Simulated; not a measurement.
The calculation's input:

```
crystal:
  lattice:
    - [5.38244377, 0.0, 0.0]
    - [0.0, 5.38244377, 0.0]
    - [0.0, 0.0, 5.38244377]
  atoms:
    - { symbol: Ca, position: [-0.0084404036, 0.5, 0.5] }
    - { symbol: Ca, position: [0.4665579414, 0.0, 0.5] }
    - { symbol: Ca, position: [0.4665579414, 0.5, 0.0] }
    - { symbol: Sb, position: [0.0257269527, 0.0, 0.0] }
    - { symbol: P, position: [0.4963305194, 0.5, 0.5] }
basis:
  ecutwfc: 420
kpoints:
  mp_grid: { grid: [6, 6, 6] }
hamiltonian:
  xc: pbe
  pseudopotentials: { kind: paw }
scf:
  occupations: { method: gaussian, width: 0.05 }
output:
  forces: true
  stress: true
  eigenvalues: true
  write_density: true
  write_potential: true
  elf: true
  volumetric_format: npy
relax:
  adjacent_minimum: "off"
  f_tol: 0.01
  max_steps: 50
```

Launched as:

```sh
dft run input.yaml --threads 1 --pin off --max-ram 2048MiB --backend cpu --events-out ev --progress --plain --runs-dir out
```

Below, planes, directions and counts refer to the conventional cell (a = 5.38 Å, b = 5.38 Å, c = 5.38 Å, α = 90.00°, β = 90.00°, γ = 90.00°).

The fields are those of the relaxed geometry.

Space group P4mm; a structure from a database of computed crystals, not necessarily the ambient phase.

The calculation used DFT PBE, scalar-relativistic, plane waves, PAW.

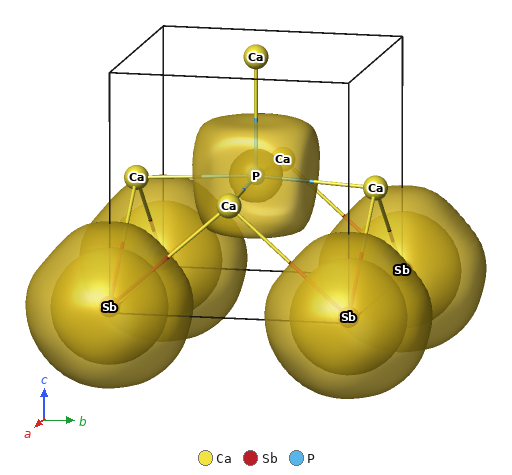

Ca₃SbP. Isosurface of the ELF at 0.6 (yellow), seen at an oblique angle. Only the valence region is drawn (cores and ρ < 0.01 e/Å³ removed). Sticks mark near contacts.

Core electrons are frozen (PAW), and the valence fields are smoothed inside the atomic spheres.

Where are the electrons localised?

Answer. At this value the surface marks out one region wrapped around P (its valence shell) and one region wrapped around Sb (its valence shell), counted in one cell of 5 atoms. Any copies at cell faces, edges or corners count once. Along the contacts the grid gives the following. Ca–P (2.67 Å): the ELF peaks at about 0.85 in the valence shell of P, 0.8 Å from its nucleus, and is about 0.35 at the midpoint. Ca–Sb (3.59 Å): the ELF peaks at about 0.70 in the valence shell of Sb, 1.5 Å from its nucleus, and drops to about 0.05 between the two atoms.

Run time: the PBE relaxation behind this (5 atoms in its input) took 1.7 min (wall time) on one thread of Arm Neoverse N1, with a peak memory of 0.44 GiB. The host was shared with other jobs. The program was a development build.
